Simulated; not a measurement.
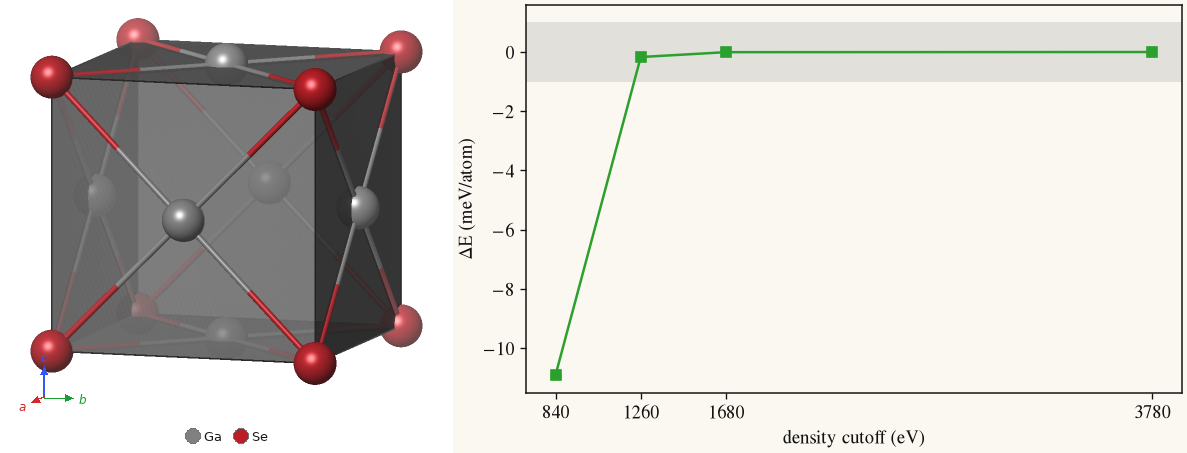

Beside the plot: the structure in its conventional cell.

Convergence test: the density cutoff is varied and all else is held.
The run: Ga3Se (Pm-3m, 4 atoms in the cell), by DFT PBE, scalar-relativistic, plane waves, PAW; cutoff 420 eV, 10×10×10 k-mesh, Gaussian smearing of 0.1 eV.
ΔE is the free energy less its value at the largest setting, 3780 eV.
Dashed lines or grey bands mark the tolerance: 1 meV/atom.

**What is enough for the free energy to 1 meV/atom?**

The free energy is within 1 meV/atom of the largest setting's value from 1260 eV on. It is off by −11 meV/atom at 840 eV.

Cost: 3 timed runs behind this (PBE single point) took 11 to 16 s of wall time each, on one thread of Intel Xeon Platinum 8259CL (Skylake/Cascade Lake) or Intel Xeon at 2.5 GHz (Skylake/Cascade Lake). Shared hosts; development build.
